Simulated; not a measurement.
# Relaxation around C on the O site in SrO

C on the O site in SrO, a crystal with space group Fm3̄m: neutral, in a supercell of 54 atoms whose total spin moment was set to 2 μB. The atoms were relaxed with r²SCAN.

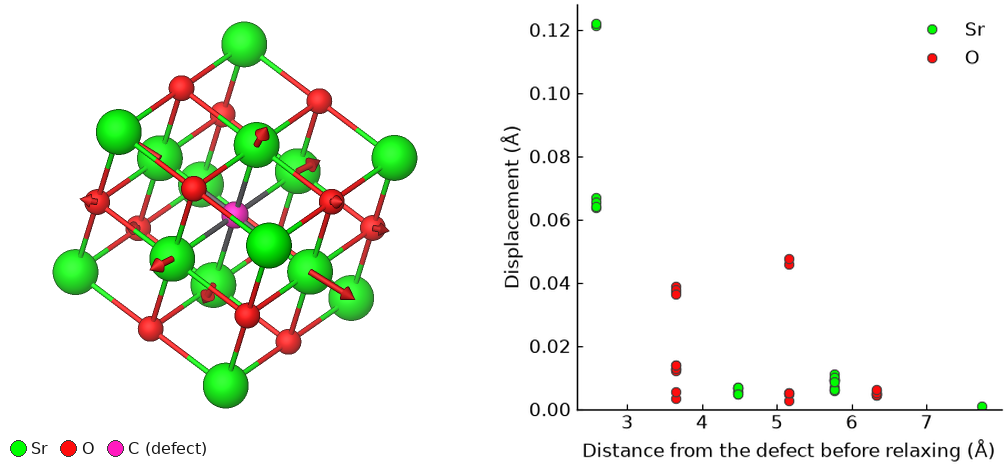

Left: the surroundings of the defect before relaxing, with arrows 12 times as long as the displacements. Right: how far each other atom moves.

The nearest neighbours of the C atom are six Sr. Their distance from it grows from 2.58 to 2.66 Å on average. The largest displacement of another atom is 0.12 Å; beyond 5.5 Å, half the shortest distance between a defect and its periodic image, no atom moves by more than 0.02 Å.

Measured cost: 4.2 min on 4 threads of Intel Xeon Platinum 8223CL at 3.00GHz (Skylake/Cascade Lake), shared host (relaxation of atoms, r2SCAN, spin-polarised, Sr27CO26, 54 atoms, k-mesh 1×1×1, cutoff 500 eV).
